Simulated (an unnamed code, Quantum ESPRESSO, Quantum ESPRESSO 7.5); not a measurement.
# Band line-up of the AlP/GaP(110) superlattice, 5 + 5 layers, a = 5.4 Å

Wanted: the band alignment of the AlP/GaP(110) superlattice, 5 + 5 layers, a = 5.4 Å.

Main program and level: Quantum ESPRESSO 7.5; plane-wave DFT, LDA, GBRV ultrasoft pseudopotentials (cross-check by the unnamed code with PAW datasets).

**Measured values to reproduce.**

“Band offsets of semiconductor heterostructures: a hybrid density functional study” (2010, arxiv:1007.2635) quotes from earlier work for AlP/GaP (heterojunction): valence-band offset (valence top of GaP over that of AlP) 0.55 eV.

Report form: the programs' logs are mostly left out.

**1. Starting point**

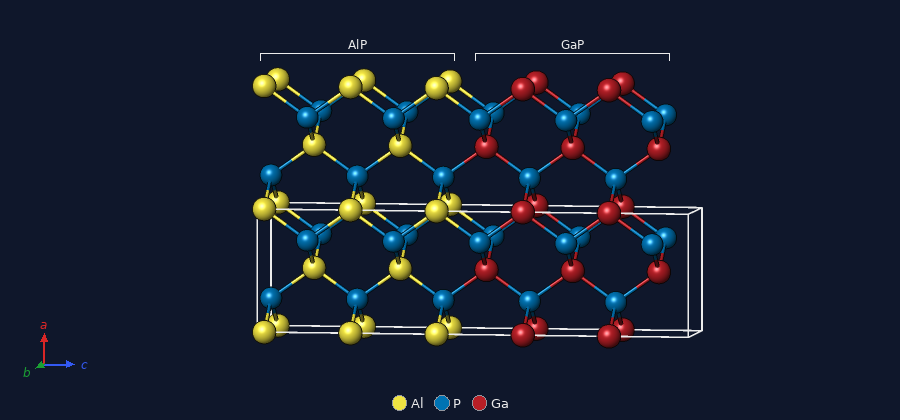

The starting structure, seen from the side, with the c axis across the page (aluminium yellow, phosphorus blue, gallium red). 2×1×1 cells are drawn. Some periodic images of atoms are drawn too.

The cell holds 20 atoms: 5 Al, 10 P and 5 Ga. Cell: a = 5.400 Å, b = 3.818 Å, c = 19.092 Å, α = 90.0°, β = 90.0°, γ = 90.0°. Regions: AlP, 10 atoms (5 Al and 5 P); GaP, 10 atoms (5 Ga and 5 P). The structure's axis is c.

**2. The superlattice in the unnamed code, atoms held**

The atoms stay on the ideal cubic sites, so that each half of the superlattice is the very crystal whose bulk edges are computed below.

Contents of input.yaml:

```yaml
crystal:
  lattice:
    - [5.4, 0.0, 0.0]
    - [0.0, 3.8183766184, 0.0]
    - [0.0, 0.0, 19.091883092]
  atoms:
    - { symbol: Al, position: [0.0, 0.0, 0.0] }
    - { symbol: P, position: [0.25, 0.5, 0.0] }
    - { symbol: Al, position: [0.5, 0.5, 0.1] }
    - { symbol: P, position: [0.75, 0.0, 0.1] }
    - { symbol: Al, position: [0.0, 0.0, 0.2] }
    - { symbol: P, position: [0.25, 0.5, 0.2] }
    - { symbol: Al, position: [0.5, 0.5, 0.3] }
    - { symbol: P, position: [0.75, 0.0, 0.3] }
    - { symbol: Al, position: [0.0, 0.0, 0.4] }
    - { symbol: P, position: [0.25, 0.5, 0.4] }
    - { symbol: Ga, position: [0.5, 0.5, 0.5] }
    - { symbol: P, position: [0.75, 0.0, 0.5] }
    - { symbol: Ga, position: [0.0, 0.0, 0.6] }
    - { symbol: P, position: [0.25, 0.5, 0.6] }
    - { symbol: Ga, position: [0.5, 0.5, 0.7] }
    - { symbol: P, position: [0.75, 0.0, 0.7] }
    - { symbol: Ga, position: [0.0, 0.0, 0.8] }
    - { symbol: P, position: [0.25, 0.5, 0.8] }
    - { symbol: Ga, position: [0.5, 0.5, 0.9] }
    - { symbol: P, position: [0.75, 0.0, 0.9] }
kpoints:
  mp_grid: { grid: [6, 8, 1] }
hamiltonian:
  xc: lda
scf:
  occupations: { method: fermi_dirac, width: 0.02 }
  convergence: { dr2_threshold: 1.0e-08 }
output:
  eigenvalues: true
  write_potential: true
  write_density: true
  volumetric_format: npy
checkpoint:
  write: relax.run
  compress: false
  write_wavefunctions: false
```

Launch:

```console
dft run input.yaml --threads 4 --pin off --max-ram 8192MiB --backend cpu --events-out ev --progress --plain --runs-dir out
```

The job ended after 27 s (4 threads of Arm Neoverse V1, shared host; peak memory 1.2 GiB).

Read from the output:

| Property | Result |
| --- | --- |
| free energy | -28368.9409 eV |
| Fermi energy | 6.943 eV |
| gap by band count | 1.165 eV |
| symmetry operations | 4 |

**3. SCF with pw.x of bulk AlP**

Each bulk is run alone at the common lattice constant, to place its band edges against its own mean potential.

Level of this step: plane-wave DFT, LDA, GBRV ultrasoft pseudopotentials (Quantum ESPRESSO 7.5).

System of this step: AlP, zinc blende at a = 5.4 Å. It takes space group F-43m (No. 216, cubic). The conventional cell has a = 5.400 Å, b = 5.400 Å, c = 5.400 Å, α = 90.00°, β = 90.00°, γ = 90.00°. Al has 4 P at 2.34 Å nearest. P has 4 Al at 2.34 Å nearest. Farther neighbours are not listed.

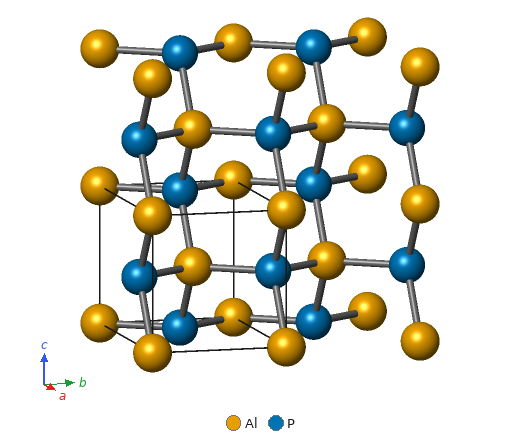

The cell of this step (aluminium orange, phosphorus blue). 1×2×2 cells are drawn. Some periodic images of atoms are drawn too.

Contents of a.in:

```
&control
  prefix = 'a'
  outdir = './out'
  pseudo_dir = './pseudo'
  calculation = 'scf'
  tprnfor = .true.
/
&system
  ibrav = 0
  nat = 4
  ntyp = 2
  ecutwfc = 40
  ecutrho = 200
  occupations = 'smearing'
  smearing = 'fd'
  degauss = 0.002
/
&electrons
  conv_thr = 1e-07
  mixing_beta = 0.5
  electron_maxstep = 120
/
ATOMIC_SPECIES
  Al  26.9815  al_lda_v1.uspp.F.UPF
  P   30.9738  p_lda_v1.5.uspp.F.UPF
CELL_PARAMETERS angstrom
  5.40000000000000 0.00000000000000 0.00000000000000
  0.00000000000000 3.81837661840736 0.00000000000000
  0.00000000000000 0.00000000000000 3.81837661840736
ATOMIC_POSITIONS crystal
  Al  0.000000000000 0.000000000000 0.000000000000
  P   0.250000000000 0.500000000000 0.000000000000
  Al  0.500000000000 0.500000000000 0.500000000000
  P   0.750000000000 0.000000000000 0.500000000000
K_POINTS automatic
  6 8 8 0 0 0
```

Launch:

```console
OMP_NUM_THREADS=1 mpirun -n 4 pw.x -nk 4 -in a.in > a.out
```

Read from the output:

```
free energy  : -606.6265 eV
Fermi energy : 5.829 eV
```

The run needed 8 iterations to bring the estimated error under 1e-07 Ry.

**4. Band structure of bulk AlP**

A bands run reads the converged density and follows the path given under K_POINTS.

a.bands.in is the input of step 3 with these lines changed:

```diff
@@ -1,7 +1,6 @@
 &control
-  prefix = 'a'
+  prefix = 'a.bands'
   outdir = './out'
   pseudo_dir = './pseudo'
-  calculation = 'scf'
-  tprnfor = .true.
+  calculation = 'bands'
 /
@@ -16,2 +15,3 @@
   degauss = 0.002
+  nbnd = 16
 /
@@ -34,3 +34,9 @@
   P   0.750000000000 0.000000000000 0.500000000000
-K_POINTS automatic
-  6 8 8 0 0 0
+K_POINTS crystal_b
+6
+  0.0000000000 0.0000000000 0.0000000000 20
+  1.0000000000 0.0000000000 0.0000000000 1
+  0.0000000000 0.0000000000 0.0000000000 20
+  0.5000000000 0.0000000000 0.5000000000 1
+  0.0000000000 0.0000000000 0.0000000000 20
+  0.0000000000 0.5000000000 0.5000000000 1
```

Launch:

```console
cp -r out/a.save out/a.bands.save
cp out/a.xml out/a.bands.xml
OMP_NUM_THREADS=1 mpirun -n 4 pw.x -nk 4 -in a.bands.in > a.bands.out
```

Numbers from this step:

```
valence top, on the run's zero       : 5.151 eV
conduction bottom, on the run's zero : 6.531 eV
gap by band count                    : 1.380 eV
```

Band numbers count within the set of bands kept for display; the cell holds two formula units, so the X point along 001 folds onto the zone centre. The electronic bands at the labelled points (eV, zero at the Fermi level, which the smearing puts inside the gap; v1 is the highest filled band, c1 the lowest empty one):

```
point     v4     v3     v2     v1    c1    c2    c3    c4
    L  -1.48  -1.48  -1.48  -1.48  2.08  2.08  4.05  4.05
    Γ  -2.89  -0.68  -0.68  -0.68  0.70  1.63  2.67  3.81
    X  -2.89  -2.89  -2.89  -2.89  0.70  0.70  1.63  1.63
```

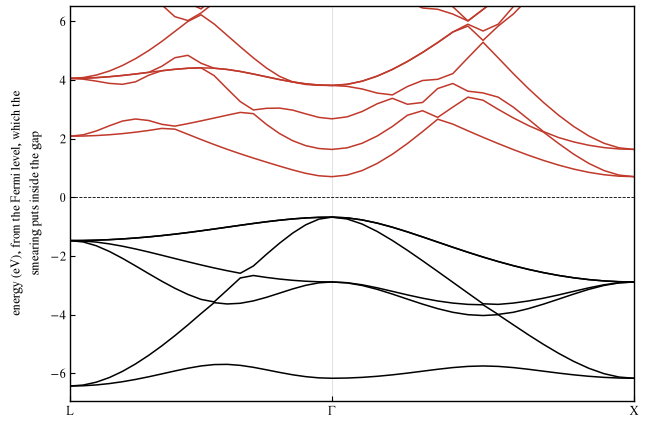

Electronic bands along the path; lines of filled and empty bands in two colours.

**5. Potential by pp.x of bulk AlP**

plot_num = 11 writes the bare and Hartree potential, whose mean serves as the common reference.

Contents of a.pot.in:

```
&inputpp
  prefix = 'a'
  outdir = './out'
  filplot = 'a.pot.dat'
  plot_num = 11
/
```

Launch:

```console
OMP_NUM_THREADS=1 mpirun -n 4 pp.x -in a.pot.in > a.pot.out
```

Electrostatic potential energy of an electron; zero at the Fermi level, which the smearing puts inside the gap. The potential energy, planar mean by z:

```
z (Å)  potential energy, planar mean (eV)
 0.00                               -9.75
 0.21                               -8.50
 0.42                               -5.44
 0.64                               -2.27
 0.85                              -0.568
 1.06                              -0.568
 1.27                               -2.27
 1.48                               -5.44
 1.70                               -8.50
 2.02                               -9.43
 2.23                               -7.10
 2.44                               -3.75
 2.65                               -1.19
 2.86                              -0.367
 3.08                               -1.19
 3.29                               -3.75
 3.50                               -7.10
 3.71                               -9.43
```

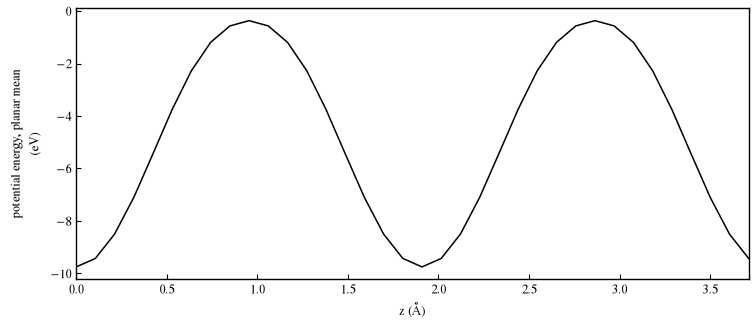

Potential energy, planar mean, plotted against z.

**6. Planar and running averages of bulk AlP**

average.x takes the planar mean and smooths it over a window of one repeat.

Contents of a.avg.in:

```
1
a.pot.dat
1.0
40
3
7.2156860495
```

Launch:

```console
OMP_NUM_THREADS=1 average.x < a.avg.in > a.avg.out
```

Read from the output:

| Quantity | Value |
| --- | --- |
| average.x's running mean over the crystal, on the run's own zero | 1.017 eV |
| mean potential by an exact Fourier window over the crystal, on the run's own zero | 1.017 eV |

Electrostatic potential energy of an electron; zero at the Fermi level, which the smearing puts inside the gap; window 3.8184 Å. The potential energy, running mean stays at -4.81 eV for z from 0 to 3.72 Å.

**7. Self-consistent run of bulk GaP**

System of this step: GaP, zinc blende at a = 5.4 Å. The structure is cubic, space group F-43m (No. 216). Conventional cell: a = 5.400 Å, b = 5.400 Å, c = 5.400 Å, α = 90.00°, β = 90.00°, γ = 90.00°. Nearest to Ga lie 4 P at 2.34 Å. Nearest to P lie 4 Ga at 2.34 Å. Farther neighbours are not listed.

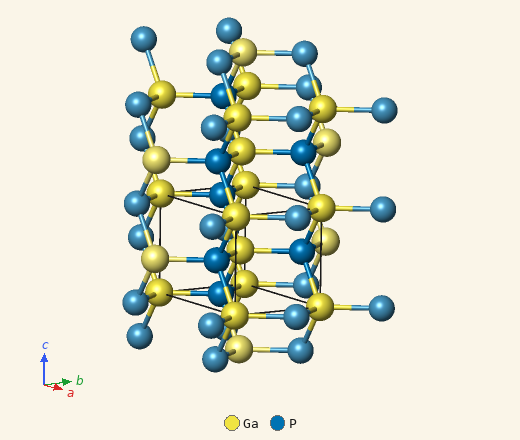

The cell of this step (gallium yellow, phosphorus blue). 1×1×2 cells are drawn. Some periodic images of atoms are drawn too.

Contents of b.in:

```
&control
  prefix = 'b'
  outdir = './out'
  pseudo_dir = './pseudo'
  calculation = 'scf'
  tprnfor = .true.
/
&system
  ibrav = 0
  nat = 4
  ntyp = 2
  ecutwfc = 40
  ecutrho = 200
  occupations = 'smearing'
  smearing = 'fd'
  degauss = 0.002
/
&electrons
  conv_thr = 1e-07
  mixing_beta = 0.5
  electron_maxstep = 120
/
ATOMIC_SPECIES
  Ga  69.7230  ga_lda_v1.4.uspp.F.UPF
  P   30.9738  p_lda_v1.5.uspp.F.UPF
CELL_PARAMETERS angstrom
  5.40000000000000 0.00000000000000 0.00000000000000
  0.00000000000000 3.81837661840736 0.00000000000000
  0.00000000000000 0.00000000000000 3.81837661840736
ATOMIC_POSITIONS crystal
  Ga  0.000000000000 0.000000000000 0.000000000000
  P   0.250000000000 0.500000000000 0.000000000000
  Ga  0.500000000000 0.500000000000 0.500000000000
  P   0.750000000000 0.000000000000 0.500000000000
K_POINTS automatic
  6 8 8 0 0 0
```

Launch:

```console
OMP_NUM_THREADS=1 mpirun -n 4 pw.x -nk 4 -in b.in > b.out
```

Read from the output:

| Property | Result |
| --- | --- |
| free energy | -11717.0439 eV |
| Fermi energy | 8.525 eV |

**8. Band structure of bulk GaP**

b.bands.in is the input of step 7 with these lines changed:

```diff
@@ -1,7 +1,6 @@
 &control
-  prefix = 'b'
+  prefix = 'b.bands'
   outdir = './out'
   pseudo_dir = './pseudo'
-  calculation = 'scf'
-  tprnfor = .true.
+  calculation = 'bands'
 /
@@ -16,2 +15,3 @@
   degauss = 0.002
+  nbnd = 32
 /
@@ -34,3 +34,9 @@
   P   0.750000000000 0.000000000000 0.500000000000
-K_POINTS automatic
-  6 8 8 0 0 0
+K_POINTS crystal_b
+6
+  0.0000000000 0.0000000000 0.0000000000 20
+  1.0000000000 0.0000000000 0.0000000000 1
+  0.0000000000 0.0000000000 0.0000000000 20
+  0.5000000000 0.0000000000 0.5000000000 1
+  0.0000000000 0.0000000000 0.0000000000 20
+  0.0000000000 0.5000000000 0.5000000000 1
```

Launch:

```console
cp -r out/b.save out/b.bands.save
cp out/b.xml out/b.bands.xml
OMP_NUM_THREADS=1 mpirun -n 4 pw.x -nk 4 -in b.bands.in > b.bands.out
```

Read from the output:

- valence top, on the run's zero: 7.855 eV
- conduction bottom, on the run's zero: 9.246 eV
- gap by band count: 1.392 eV

Band numbers count within the set of bands kept for display; the cell holds two formula units, so the X point along 001 folds onto the zone centre. The electronic bands at the labelled points (eV, zero at the Fermi level, which the smearing puts inside the gap; v1 is the highest filled band, c1 the lowest empty one):

```
point     v4     v3     v2     v1    c1    c2    c3    c4
    L  -1.84  -1.84  -1.84  -1.84  0.91  0.91  3.95  3.95
    Γ  -3.48  -0.67  -0.67  -0.67  0.77  0.98  1.16  3.11
    X  -3.48  -3.48  -3.48  -3.48  0.77  0.77  0.98  0.98
```

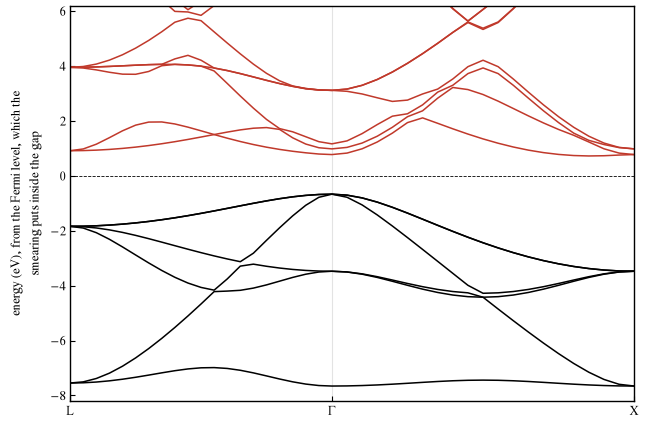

Electronic bands along the path; lines of filled and empty bands in two colours.

**9. Electrostatic potential of bulk GaP**

Contents of b.pot.in:

```
&inputpp
  prefix = 'b'
  outdir = './out'
  filplot = 'b.pot.dat'
  plot_num = 11
/
```

Launch:

```console
OMP_NUM_THREADS=1 mpirun -n 4 pp.x -in b.pot.in > b.pot.out
```

**10. Planar and running averages of bulk GaP**

Contents of b.avg.in:

```
1
b.pot.dat
1.0
40
3
7.2156860495
```

Launch:

```console
OMP_NUM_THREADS=1 average.x < b.avg.in > b.avg.out
```

Numbers from this step:

- average.x's running mean over the crystal, on the run's own zero: 3.075 eV
- mean potential by an exact Fourier window over the crystal, on the run's own zero: 3.075 eV

**11. Self-consistent run of the superlattice**

The superlattice gives the step of the mean potential between the two crystals; (110) layers are neutral, so no field builds up.

System of this step: AlP/GaP(110) superlattice, 5 + 5 layers, a = 5.4 Å. The cell holds 20 atoms: 5 Al, 10 P and 5 Ga. Cell: a = 5.400 Å, b = 3.818 Å, c = 19.092 Å, α = 90.0°, β = 90.0°, γ = 90.0°. Regions: AlP, 10 atoms (5 Al and 5 P); GaP, 10 atoms (5 Ga and 5 P). The structure's axis is c.

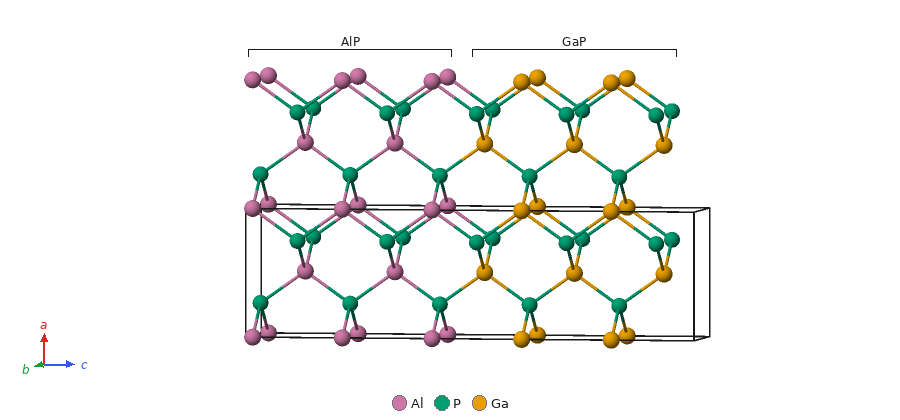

The cell of this step (aluminium pink, phosphorus teal, gallium orange). 2×1×1 cells are drawn. Some periodic images of atoms are drawn too.

Contents of ab.in:

```
&control
  prefix = 'ab'
  outdir = './out'
  pseudo_dir = './pseudo'
  calculation = 'scf'
  tprnfor = .true.
/
&system
  ibrav = 0
  nat = 20
  ntyp = 3
  ecutwfc = 40
  ecutrho = 200
  occupations = 'smearing'
  smearing = 'fd'
  degauss = 0.002
/
&electrons
  conv_thr = 1e-07
  mixing_beta = 0.5
  electron_maxstep = 120
/
ATOMIC_SPECIES
  Al  26.9815  al_lda_v1.uspp.F.UPF
  P   30.9738  p_lda_v1.5.uspp.F.UPF
  Ga  69.7230  ga_lda_v1.4.uspp.F.UPF
CELL_PARAMETERS angstrom
  5.40000000000000 0.00000000000000 0.00000000000000
  0.00000000000000 3.81837661840000 0.00000000000000
  0.00000000000000 0.00000000000000 19.09188309200000
ATOMIC_POSITIONS crystal
  Al  0.000000000000 0.000000000000 0.000000000000
  P   0.250000000000 0.500000000000 0.000000000000
  Al  0.500000000000 0.500000000000 0.100000000000
  P   0.750000000000 0.000000000000 0.100000000000
  Al  0.000000000000 0.000000000000 0.200000000000
  P   0.250000000000 0.500000000000 0.200000000000
  Al  0.500000000000 0.500000000000 0.300000000000
  P   0.750000000000 0.000000000000 0.300000000000
  Al  0.000000000000 0.000000000000 0.400000000000
  P   0.250000000000 0.500000000000 0.400000000000
  Ga  0.500000000000 0.500000000000 0.500000000000
  P   0.750000000000 0.000000000000 0.500000000000
  Ga  0.000000000000 0.000000000000 0.600000000000
  P   0.250000000000 0.500000000000 0.600000000000
  Ga  0.500000000000 0.500000000000 0.700000000000
  P   0.750000000000 0.000000000000 0.700000000000
  Ga  0.000000000000 0.000000000000 0.800000000000
  P   0.250000000000 0.500000000000 0.800000000000
  Ga  0.500000000000 0.500000000000 0.900000000000
  P   0.750000000000 0.000000000000 0.900000000000
K_POINTS automatic
  6 8 1 0 0 0
```

Launch:

```console
OMP_NUM_THREADS=1 mpirun -n 4 pw.x -nk 2 -in ab.in > ab.out
```

Read from the output:

| Quantity | Value |
| --- | --- |
| free energy | -30809.0877 eV |
| Fermi energy | 7.242 eV |

By routine:

```
     routine   calls
       PWSCF       1
   electrons       1
     c_bands      22
     cegterg     230
       h_psi    1604
        fftw  195680
    vloc_psi    1604
      calbec    1864
h_psi:calbec    1604
  add_vuspsi    1604
       s_psi    1604
    sum_band      22
     cdiaghg    1594
    init_run       1
```

The run needed 22 iterations to bring the estimated error under 1e-07 Ry; the largest force on any atom, held or free, is 0.08 eV/Å.

**12. Potential by pp.x of the superlattice**

Contents of ab.pot.in:

```
&inputpp
  prefix = 'ab'
  outdir = './out'
  filplot = 'ab.pot.dat'
  plot_num = 11
/
```

Launch:

```console
OMP_NUM_THREADS=1 mpirun -n 4 pp.x -in ab.pot.in > ab.pot.out
```

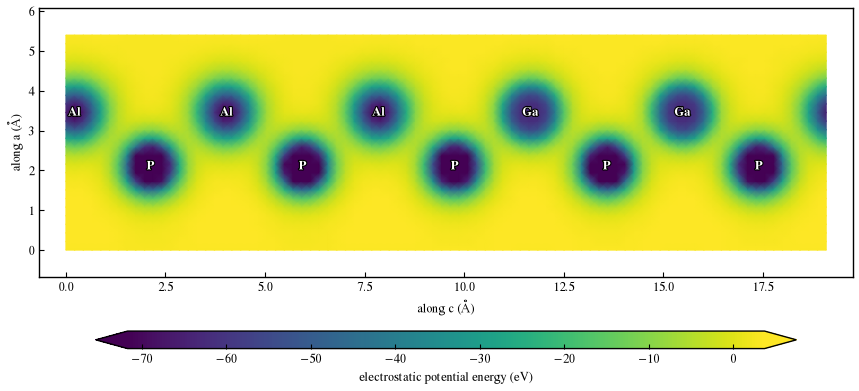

Electrostatic potential energy in the ca plane at fractional y = 0.000, with atoms of Al and P and Ga within 0.2 Å of it. With pseudopotentials it is smooth inside the atoms' cores, unlike the true potential. The map starts off the cell's origin, so that atoms lie inside it.

**13. Planar and running averages of the superlattice**

Contents of ab.avg.in:

```
1
ab.pot.dat
1.0
200
3
7.2156860495
```

Launch:

```console
OMP_NUM_THREADS=1 average.x < ab.avg.in > ab.avg.out
```

Read from the output:

| Property | Result |
| --- | --- |
| average.x's running mean in the AlP layers, on the run's own zero | 2.104 eV |
| slope of the running mean in the AlP layers | 3.03e-4 eV/Å |
| mean potential by an exact Fourier window in the AlP layers, on the run's own zero | 2.104 eV |
| average.x's running mean in the GaP layers, on the run's own zero | 1.985 eV |
| slope of the running mean in the GaP layers | -1.19e-4 eV/Å |
| mean potential by an exact Fourier window in the GaP layers, on the run's own zero | 1.985 eV |

Electrostatic potential energy of an electron; zero at the Fermi level; window 3.8184 Å. Table of potential energy, running mean by z:

```
z (Å)  potential energy, running mean (eV)
    0                                -5.16
    1                                -5.12
    2                                -5.14
    3                                -5.14
    4                                -5.14
    5                                -5.14
    6                                -5.13
    7                                -5.11
    8                                -5.19
    9                                -5.18
   10                                -5.26
   11                                -5.26
   12                                -5.26
   13                                -5.26
   14                                -5.26
   15                                -5.26
   16                                -5.26
   17                                -5.24
   18                                -5.18
```

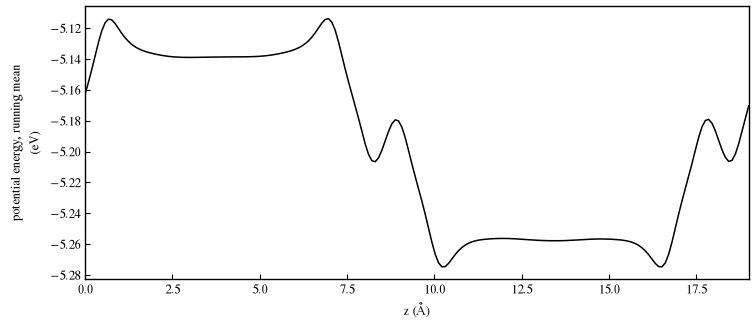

Potential energy, running mean, plotted against z.

(Continued in part 2 of 2.)

[Logs are printed without paths, hosts, clocks, repeated set-up lines and the standing remarks that a program may print on its own settings, such as how far it seeks lower states.]

[Hosts, paths, dates, database ids (printed as entryN), source tags and the programs' standing remarks are cut or masked in the printed files.]

[Maps of the electrostatic potential energy from the unnamed code leave out the sawtooth potential of an applied field or a dipole correction, so their vacuum need not be flat; planar profiles and work functions include it.]
